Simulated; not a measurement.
# K_i (8-fold void) in KF (Fm-3m), charge 0

Aim: the structure, spin and electronic states of K_i (8-fold void) in KF (Fm-3m) with charge 0. The model is a cell of 54 host atoms with 1 K put in.

Calculated with an electronic-structure code; plane-wave PAW DFT, PBEsol and HSE06; relaxation and single points of a defect supercell.

## (1) The starting structure

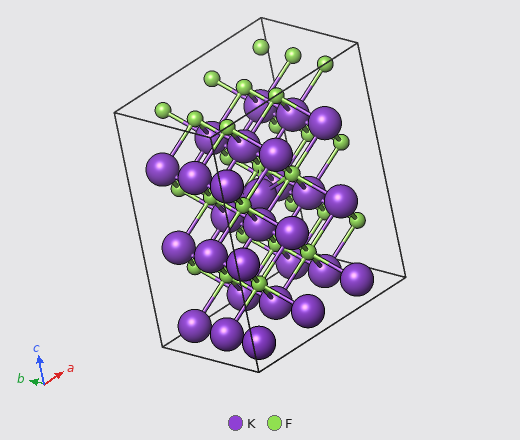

The starting structure, seen slightly off an axis (potassium purple, fluorine green). Bonds to atoms that aren't drawn are left out.

The cell holds 55 atoms: 28 K and 27 F. Cell: a = 11.262 Å, b = 11.262 Å, c = 11.262 Å, α = 60.0°, β = 60.0°, γ = 60.0°. It derives from KF (space group Fm-3m). Nearest the centre at fractional (0.750, 0.750, 0.083): K55 at 0.00 Å, F54 at 2.30 Å, K49 at 2.30 Å, F32 at 2.30 Å, F44 at 2.30 Å, K13 at 2.30 Å, K37 at 2.30 Å, K51 at 2.30 Å.

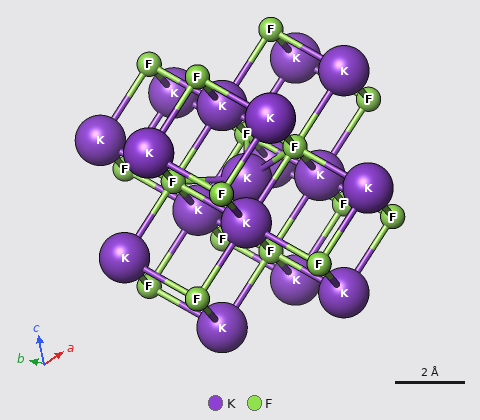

The atoms within 5 Å of the centre.

Coordinates:

```xyz
55
Lattice="0.0000 7.9632 7.9632 7.9632 0.0000 7.9632 7.9632 7.9632 0.0000" Properties=species:S:1:pos:R:3 pbc="T T T"
K     0.0000    0.0000    0.0000
F     2.6544    2.6544    2.6544
K     2.6544    2.6544    0.0000
F     5.3088    5.3088    2.6544
K     5.3088    5.3088    0.0000
F     7.9632    7.9632    2.6544
K     2.6544    0.0000    2.6544
F     5.3088    2.6544    5.3088
K     5.3088    2.6544    2.6544
F     7.9632    5.3088    5.3088
K     7.9632    5.3088    2.6544
F    10.6177    7.9632    5.3088
K     5.3088    0.0000    5.3088
F     7.9632    2.6544    7.9632
K     7.9632    2.6544    5.3088
F    10.6177    5.3088    7.9632
K    10.6177    5.3088    5.3088
F    13.2721    7.9632    7.9632
K     0.0000    2.6544    2.6544
F     2.6544    5.3088    5.3088
K     2.6544    5.3088    2.6544
F     5.3088    7.9632    5.3088
K     5.3088    7.9632    2.6544
F     7.9632   10.6177    5.3088
K     2.6544    2.6544    5.3088
F     5.3088    5.3088    7.9632
K     5.3088    5.3088    5.3088
F     7.9632    7.9632    7.9632
K     7.9632    7.9632    5.3088
F    10.6177   10.6177    7.9632
K     5.3088    2.6544    7.9632
F     7.9632    5.3088   10.6177
K     7.9632    5.3088    7.9632
F    10.6177    7.9632   10.6177
K    10.6177    7.9632    7.9632
F    13.2721   10.6177   10.6177
K     0.0000    5.3088    5.3088
F     2.6544    7.9632    7.9632
K     2.6544    7.9632    5.3088
F     5.3088   10.6177    7.9632
K     5.3088   10.6177    5.3088
F     7.9632   13.2721    7.9632
K     2.6544    5.3088    7.9632
F     5.3088    7.9632   10.6177
K     5.3088    7.9632    7.9632
F     7.9632   10.6177   10.6177
K     7.9632   10.6177    7.9632
F    10.6177   13.2721   10.6177
K     5.3088    5.3088   10.6177
F     7.9632    7.9632   13.2721
K     7.9632    7.9632   10.6177
F    10.6177   10.6177   13.2721
K    10.6177   10.6177   10.6177
F    13.2721   13.2721   13.2721
K     6.6360    6.6360   11.9449
```

Screening for the image-charge correction: ε∞ = 2.02, ε0 = 6.21, from a response run on this crystal (DFPT, PBEsol) at that run's own cell.

The cell's shortest repeat is 11.3 Å.

The run is spin-polarised, with the moment locked to 1 μB.

## (2) Relaxing the atoms, PBEsol

Random displacements of about 0.05 Å break the site symmetry at the start, so that the relaxation can reach a distorted minimum if there is one. Forces are taken at one point at (¼, ¼, ¼). The electron count is odd, so at least one spin is unpaired; this run locks the moment at 1 μB.

File q0_M1.relax/input.yaml:

```yaml
crystal:
  lattice:
    - [0.0, 2.6544134, 2.6544134]
    - [2.6544134, 0.0, 2.6544134]
    - [2.6544134, 2.6544134, 0.0]
  atoms:
    - { symbol: K, position: [0.0, 0.0, 0.0] }
    - { symbol: F, position: [0.5, 0.5, 0.5] }
  supercell: [3, 3, 3]
  defects: [{ interstitial: { symbol: K, position: [0.75, 0.75, 0.083333] } }]
basis:
  ecutwfc: 420
  xc_grid: 2
hamiltonian:
  xc: pbesol
  pseudopotentials: { kind: paw, paw: { folder: soft_1 }, xc_functional: pbe }
kpoints:
  mp_grid: { grid: [1, 1, 1], shift: [0.25, 0.25, 0.25] }
magnetization:
  spin_polarized: true
  initial_magnetization: 1
  spin_locking: { lock_magnetization: hard }
scf:
  occupations: { method: fixed }
  max_iter: 60
output:
  forces: true
  charged_corrections:
    epsilon: 2.02
    static_epsilon: 6.21
    defect_position: [0.75, 0.75, 0.083333]
relax:
  f_tol: 0.02
  max_steps: 60
  random_displacement: { amplitude: 0.05, seed: 7739 }
checkpoint:
  write: "../q0_M1.relax.run"
  compress: false
  write_wavefunctions: true
  write_every: 100000
```

Launch:

```bash
$ dft run input.yaml --threads 4 --pin off --max-ram 14131MiB --backend cpu --events-out ev --progress --plain --runs-dir out
```

Numbers of over 12 decimals in the logs are rounded to 6 here.

Output:

```text
[... repeated set-up lines and file paths are left out, and long positions are rounded to six places ...]
Engine: dft, aarch64-unknown-linux-gnu
Pseudopotentials: kind: paw
Pseudopotential: K, paw, valence charge 9, recommended cutoff 420 eV (normal), soft_1/K.paw
Pseudopotential: F, paw, valence charge 7, recommended cutoff 420 eV (normal), soft_1/F.paw
Functional definition: PBEsol
  exchange = pbesol_x
  correlation = pbesol_c
Crystal: 55 atoms, lattice volume = 1009.949 Å³
Basis set: ecut = 420 eV, 19795 PW (Γ), exchange–correlation on 160×160×160 points (8 copies of the dense FFT grid, shifted against one another)
Bands: 276, of which v1, the nominal top of the filled ones, is band 221 counted from 1 (220 counted from 0)
Symmetry: 1 space group operations
k-points: 1
Non-local potential: K, projectors of the file, l = 0: 3, l = 1: 2, l = 2: 2
Non-local potential: F, projectors of the file, l = 0: 2, l = 1: 2, l = 2: 1
PAW form: soft (Blöchl's): semilocal exchange-correlation on the pseudo side does not see the compensation charge
PAW frozen core: K, regenerated for the run's functional, and the local potential with it (the file was generated under x = pbe(κ = 0.804, μ = 0.219515), c = pbe(β = 0.066725))
PAW frozen core: F, regenerated for the run's functional, and the local potential with it (the file was generated under x = pbe(κ = 0.804, μ = 0.219515), c = pbe(β = 0.066725))
PAW one-centre angular grid: K, 110 points (default); XC on 64 Gauss nodes
PAW one-centre angular grid: F, 110 points (default); XC on 64 Gauss nodes
Initial density: superposition of atomic densities (chi_scale 0.1, normalization cell, long waves kept (reshape's long-wave potential 0.35 eV rms))
Starting moments: Σ|m| = 1 μB on 55 of 55 sites
Initial wavefunctions: pseudopotential atomic-orbital guess
Functional: x = pbesol(κ = 0.804, μ = 0.123457), c = pbesol(β = 0.046)
SCF iter   1: F=—  HF=-64231.644642 eV  |F-HF|=—  |Δ(HF+E_count)|=         —  Δρ=1.20e-1 (↑1.18e-1 ↓1.20e-1)  dr2=6.04e2  dr2_m=1.57e-1  M=1.000 μB ∫|m|=1.054 μB  β_m=0.30  ethr=3.10e-3  ⟨swp⟩=8.0  Hψ=2012  notcnv=0  defer=102
preconditioner: auto → Resta (q_TF=auto, 2.376 Å⁻¹)  ε∞=3.4  [insulator: Δε(μ)=0.014 eV  Ē_g=14.771 eV  n_scr=258 (ndim 8)  ℏωp=22.7 eV  f_vac=0.000  ε∞_Penn≈3.4]
spin=Collinear: Resta preconditioning applied to the charge; magnetization (m = ρ↑ − ρ↓) channel mixes plain (no charge-response kernel on spin).
SCF iter   2: F=—  HF=-64130.821857 eV  |F-HF|=—  |Δ(HF+E_count)|=    1.01e2  Δρ=2.14e-2 (↑2.04e-2 ↓2.14e-2)  dr2=2.16e1  dr2_m=2.18e-2  M=1.000 μB ∫|m|=1.004 μB  β_m=0.31  ethr=3.10e-3  ⟨swp⟩=6.0  Hψ=1236  notcnv=0  defer=106
SCF iter   3: F=—  HF=-64126.659825 eV  |F-HF|=—  |Δ(HF+E_count)|=    4.16e0  Δρ=1.36e-2 (↑1.28e-2 ↓1.36e-2)  dr2=8.89e0  dr2_m=1.19e-2  M=1.000 μB ∫|m|=1.006 μB  β_m=0.56  ethr=3.10e-3  ⟨swp⟩=2.0  Hψ=972  notcnv=0  defer=106
SCF iter   4: F=—  HF=-64124.630393 eV  |F-HF|=—  |Δ(HF+E_count)|=    2.03e0  Δρ=5.16e-3 (↑4.95e-3 ↓5.16e-3)  dr2=8.26e-1  dr2_m=1.08e-3  M=1.000 μB ∫|m|=1.022 μB  β_m=0.55  ethr=2.02e-3  ⟨swp⟩=2.0  Hψ=1039  notcnv=0  defer=104
SCF iter   5: F=—  HF=-64124.657377 eV  |F-HF|=—  |Δ(HF+E_count)|=   2.70e-2  Δρ=2.13e-3 (↑2.08e-3 ↓2.13e-3)  dr2=1.27e-1  dr2_m=2.19e-4  M=1.000 μB ∫|m|=1.032 μB  β_m=0.72  ethr=1.87e-4  ⟨swp⟩=4.0  Hψ=801  notcnv=0  defer=107
SCF iter   6: F=—  HF=-64124.754899 eV  |F-HF|=—  |Δ(HF+E_count)|=   9.75e-2  Δρ=5.59e-4 (↑5.37e-4 ↓5.59e-4)  dr2=1.19e-2  dr2_m=1.09e-5  M=1.000 μB ∫|m|=1.043 μB  β_m=0.75  ethr=2.89e-5  ⟨swp⟩=4.5  Hψ=956  notcnv=0  defer=107
SCF iter   7: F=—  HF=-64124.763830 eV  |F-HF|=—  |Δ(HF+E_count)|=   8.93e-3  Δρ=3.10e-4 (↑3.09e-4 ↓3.10e-4)  dr2=3.08e-3  dr2_m=1.90e-6  M=1.000 μB ∫|m|=1.042 μB  β_m=0.72  ethr=2.70e-6  ⟨swp⟩=2.0  Hψ=818  notcnv=0  defer=107
SCF iter   8: F=—  HF=-64124.766932 eV  |F-HF|=—  |Δ(HF+E_count)|=   3.10e-3  Δρ=9.27e-5 (↑9.27e-5 ↓8.96e-5)  dr2=3.25e-4  dr2_m=4.21e-7  M=1.000 μB ∫|m|=1.042 μB  β_m=0.70  ethr=6.99e-7  ⟨swp⟩=2.0  Hψ=917  notcnv=0  defer=107
SCF iter   9: F=—  HF=-64124.767120 eV  |F-HF|=—  |Δ(HF+E_count)|=   1.88e-4  Δρ=2.91e-5 (↑2.91e-5 ↓2.80e-5)  dr2=4.13e-5  dr2_m=1.16e-7  M=1.000 μB ∫|m|=1.042 μB  β_m=0.85  ethr=7.38e-8  ⟨swp⟩=2.5  Hψ=893  notcnv=0  defer=107
SCF iter  10: F=-64124.767159 eV  HF=-64124.767159 eV  |F-HF|=2.40e-7  |Δ(HF+E_count)|=   3.91e-5  Δρ=6.84e-6 (↑6.84e-6 ↓6.63e-6)  dr2=2.06e-6  dr2_m=5.52e-9  M=1.000 μB ∫|m|=1.042 μB  ethr=2.27e-9  ⟨swp⟩=4.0  Hψ=1444  notcnv=0
SCF 1 converged in 10 iterations: F = -64124.767159 eV  dr2 = 2.06e-6
  greatest PAW one-centre occupation: 0.989 electrons in one spin orbital (limit 2), on the K atom at site 54 (counted from 0), in its partial waves of l = 0
relax step   1: F+E_penalty+E_count = -64124.76715938 eV  Δ(F+E_penalty+E_count) = +0.000e0 eV  max|allowed force component| = 3.406e0 eV/Å  Δτ_max = 0.0000 Å  (10 SCF iters, dr2 threshold 1.00e-5 eV, accepted)
[... the SCF cycles and remarks between the steps are left out from here to the last step ...]
relax step   2: F+E_penalty+E_count = -64127.30507064 eV  Δ(F+E_penalty+E_count) = -2.538e0 eV  max|allowed force component| = 1.495e0 eV/Å  Δτ_max = 0.1976 Å  (6 SCF iters, dr2 threshold 1.00e-4 eV, accepted)
relax step   3: F+E_penalty+E_count = -64128.42822569 eV  Δ(F+E_penalty+E_count) = -1.123e0 eV  max|allowed force component| = 4.680e-1 eV/Å  Δτ_max = 0.2000 Å  (6 SCF iters, dr2 threshold 1.00e-4 eV, accepted)
relax step   4: F+E_penalty+E_count = -64128.62362613 eV  Δ(F+E_penalty+E_count) = -1.954e-1 eV  max|allowed force component| = 2.367e-2 eV/Å  Δτ_max = 0.1541 Å  (6 SCF iters, dr2 threshold 2.15e-5 eV, accepted)
relax step   5: F+E_penalty+E_count = -64128.62362932 eV  Δ(F+E_penalty+E_count) = -3.186e-6 eV  max|allowed force component| = 2.353e-2 eV/Å  Δτ_max = 0.0000 Å  (4 SCF iters, accepted)
SCF iter   1: F=—  HF=-64128.624670 eV  |F-HF|=—  |Δ(HF+E_count)|=         —  Δρ=3.66e-4 (↑3.66e-4 ↓3.48e-4)  dr2=4.37e-3  dr2_m=4.05e-6  M=1.000 μB ∫|m|=1.041 μB  β_m=0.30  ethr=1.02e-5  ⟨swp⟩=5.5  Hψ=1202  notcnv=0  defer=107
SCF iter   2: F=—  HF=-64128.623663 eV  |F-HF|=—  |Δ(HF+E_count)|=   1.01e-3  Δρ=2.34e-4 (↑2.34e-4 ↓2.23e-4)  dr2=1.78e-3  dr2_m=1.69e-6  M=1.000 μB ∫|m|=1.041 μB  β_m=0.55  ethr=9.91e-7  ⟨swp⟩=2.0  Hψ=798  notcnv=0  defer=106
SCF iter   3: F=—  HF=-64128.622976 eV  |F-HF|=—  |Δ(HF+E_count)|=   6.86e-4  Δρ=3.66e-5 (↑3.66e-5 ↓3.65e-5)  dr2=2.66e-5  dr2_m=3.34e-8  M=1.000 μB ∫|m|=1.041 μB  β_m=0.64  ethr=4.04e-7  ⟨swp⟩=2.0  Hψ=843  notcnv=0  defer=105
SCF iter   4: F=—  HF=-64128.624476 eV  |F-HF|=—  |Δ(HF+E_count)|=   1.50e-3  Δρ=1.69e-5 (↑1.69e-5 ↓1.66e-5)  dr2=6.57e-6  dr2_m=6.02e-9  M=1.000 μB ∫|m|=1.041 μB  β_m=0.60  ethr=6.03e-9  ⟨swp⟩=2.0  Hψ=895  notcnv=0  defer=99
SCF iter   5: F=—  HF=-64128.624475 eV  |F-HF|=—  |Δ(HF+E_count)|=   1.08e-6  Δρ=3.28e-6 (↑3.27e-6 ↓3.28e-6)  dr2=5.21e-7  dr2_m=1.28e-9  M=1.000 μB ∫|m|=1.041 μB  β_m=0.80  ethr=1.49e-9  ⟨swp⟩=2.0  Hψ=839  notcnv=0  defer=99
SCF iter   6: F=-64128.624475 eV  HF=-64128.624475 eV  |F-HF|=1.10e-8  |Δ(HF+E_count)|=   7.42e-8  Δρ=1.25e-6 (↑1.20e-6 ↓1.25e-6)  dr2=4.64e-8  dr2_m=5.20e-11  M=1.000 μB ∫|m|=1.041 μB  ethr=2.27e-11  ⟨swp⟩=3.5  Hψ=1443  notcnv=0
SCF 6 converged in 6 iterations: F = -64128.624475 eV  dr2 = 4.64e-8
relax step   6: F+E_penalty+E_count = -64128.62447498 eV  Δ(F+E_penalty+E_count) = -8.457e-4 eV  max|allowed force component| = 4.901e-3 eV/Å  Δτ_max = 0.0127 Å  (6 SCF iters, accepted)
NSCF: frozen V_eff on 1 k-points
the band table was solved once a step of the walk had ended and its energy, with any forces and stress, was formed, with the checks that follow a solve (2413 applications of the Hamiltonian). They found nothing against the state; [...]
SCF converged after 6 iterations
Stability checked in part: among states of this total moment the steps that led to this state did not find it unstable. No probe was made; neither looks for a lower state of another moment (fixed_total_moment; see scf.lower_state_search)
Magnetization: 1.0000 μB (221.0000 up, 220.0000 down)
Absolute magnetization: 1.0460 μB (∫|ρ↑−ρ↓|, with the PAW one-centre terms)
Spin contamination: 0.0004 ħ² per cell (⟨S²⟩ above its minimum at these occupations)
Per-site moments (μB) at R_I (Å): [(0.00352746, 1.079521), (0.00189925, 1.080443), (0.00326535, 1.098958), [... 52 left out ...]
Free energy (F): -64128.624475 eV
Harris-Foulkes:  -64128.624475 eV  (|F-HF|=1.10e-8)
Internal energy: -64128.624475 eV  (E = F + TS)
E sigma→0 (E₀):  -64128.624475 eV
Fermi energy:    7.933222 (↑ 7.933222, ↓ 1.727176) eV
--- Per-component energies (eV) ---
  E_band       = -3324.331003
  E_kinetic    = 12503.291775
  E_local      = -30128.522759  (includes V_loc(G=0)·N_el)
  E_nonlocal   = 2740.979621
  E_hartree    = 10818.866242
  E_xc         = -5829.097368
  E_vxc        = -7287.992318  (∫ρ·V_xc dr)
  E_paw        = -26679.705554  (= ΣΔE_a)
  E_vpaw       = -2789.842191  (= ΣTr[D̂ρ^β])
  E_aug_tail   = 0.018683  (compensation charges beyond the density's cutoff)
  E_ewald      = -27558.621855
  E_core_change = 4.166740  (= ΣΔE_core)
  E_smearing   = -0.000000  (= −TS)
  E_closure    = -0.000000  (closes the sum)
  Σ components = -64128.624475   (vs F -64128.624475, Δ=0.00e0)
--- Forces (eV/Å), atoms counted from 1 ---
  atom   1  K      0.00064688     0.00033123     0.00042134
  atom   2  F      0.00004709     0.00048584     0.00077534
  [... 10 atoms left out ...]
  atom  13  K     -0.00213206     0.00172594     0.00128584
  [... 18 atoms left out ...]
  atom  32  F     -0.00408890     0.00482450     0.00473908
  [... 4 atoms left out ...]
  atom  37  K      0.00092474    -0.00217035     0.00090573
  [... 6 atoms left out ...]
  atom  44  F      0.00414427    -0.00317113     0.00403527
  [... 3 atoms left out ...]
  atom  48  F      0.00108412    -0.00005613    -0.00007316
  atom  49  K      0.00184069     0.00167732     0.00097092
  atom  50  F     -0.00179604    -0.00093103    -0.00107824
  atom  51  K      0.00068592     0.00053720    -0.00177781
  [... 2 atoms left out ...]
  atom  54  F      0.00357077     0.00351202    -0.00268072
  atom  55  K     -0.00213718    -0.00375172    -0.00490104
  max |Σ_I F_I| component: 2.06e-5 eV/Å
--- Band table (eV) ---
  k-point 0 ↑: bands = ["-25.0429", "-24.6956", "-24.6952", "-24.6914", [... 268 left out ...] "12.2781", "12.4575", "12.4576", "12.5178"]
  k-point 0 ↓: bands = ["-25.0351", "-24.6876", "-24.6872", "-24.6838", [... 268 left out ...] "12.3342", "12.5053", "12.5054", "12.5732"]
--- Relaxed structure (6 steps of the walk, 6 accepted, 0 SCFs on fresh bases) ---
  F+E_penalty+E_count = -64128.62447498 eV   max|allowed force component| = 4.901e-3 eV/Å
  atoms:
    - { symbol: K, position: [0.002242, 0.001630, -0.000662] }
    - { symbol: F, position: [0.167347, 0.166798, 0.166015] }
    [... 10 atoms left out ...]
    - { symbol: K, position: [0.054346, 0.647993, -0.018183] }
    [... 18 atoms left out ...]
    - { symbol: F, position: [0.492110, 0.835278, 0.169107] }
    [... 4 atoms left out ...]
    - { symbol: K, position: [0.648578, 0.053831, -0.018086] }
    [... 6 atoms left out ...]
    - { symbol: F, position: [0.835839, 0.491605, 0.169004] }
    [... 3 atoms left out ...]
    - { symbol: F, position: [0.835821, 0.495578, 0.829447] }
    - { symbol: K, position: [0.649091, 0.648444, -0.017771] }
    - { symbol: F, position: [0.836193, 0.835799, 0.169632] }
    - { symbol: K, position: [0.648580, 0.648010, 0.387737] }
    [... 2 atoms left out ...]
    - { symbol: F, position: [0.835822, 0.835106, 0.825520] }
    - { symbol: K, position: [0.750334, 0.749808, 0.083709] }
```

It took 2 min on 4 threads of Arm Neoverse V2, shared host; peak memory 3 GiB.

The steps of the relaxation:

```csv
step,energy less that of the first step (eV),largest force component (eV/Å)
1,0.0000,3.4056
2,-2.5379,1.4948
3,-3.6611,0.4680
4,-3.8565,0.0237
5,-3.8565,0.0235
6,-3.8573,0.0049
```

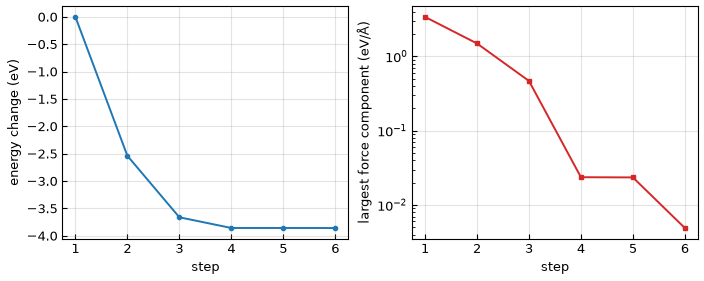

Energy and largest force along the relaxation.

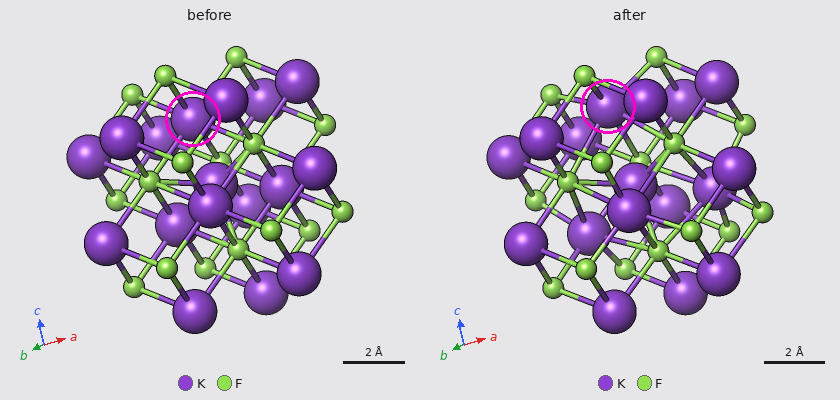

Before and after: the atoms that start within 5 Å of the centre. K51, which moves most, is ringed if it is among them.

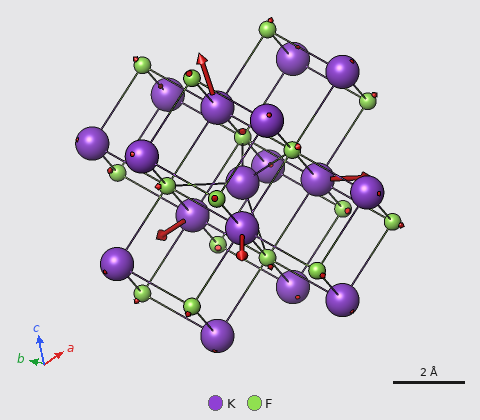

Displacements in the relaxation from the typed sites near the centre, exaggerated, the mean shift taken out; the longest in the cell stands for 0.50 Å.

The atoms that moved most (Å, from the sites as typed, ahead of the random displacement, the mean shift of all atoms taken out):

```csv
atom,dx,dy,dz,length
K51,0.288,0.288,-0.289,0.500
K37,0.288,-0.289,0.288,0.500
K13,-0.290,0.287,0.287,0.499
K49,-0.283,-0.283,-0.282,0.489
F50,0.047,0.045,0.046,0.080
F32,0.039,-0.044,-0.044,0.074
F44,-0.045,0.038,-0.044,0.073
F54,-0.044,-0.043,0.037,0.072
```

The largest force component ends at 0.0049 eV/Å, within the tolerance of 0.02 eV/Å. The energy fell by 3.86 eV, counted from the randomly displaced start.

Neighbours of K55 at the end:

```csv
atom,distance (Å)
F50,2.370
F54,2.374
F44,2.374
F32,2.374
K13,2.795
K37,2.796
K51,2.796
K49,2.796
```

[end of part 1 of 2]

[Logs are printed without paths, hosts, clocks, repeated set-up lines and the standing remarks that a program may print on its own settings, such as how far it seeks lower states.]

[Hosts, paths, dates, database ids (printed as entryN), source tags and the programs' standing remarks are cut or masked in the printed files.]

[A defect's name tells the site on which it was built; relaxed atoms can leave that site.]

[For some hosts the program warned that the k-mesh of the response run may be too coarse for force constants and the static dielectric constant; such warnings are not shown here.]
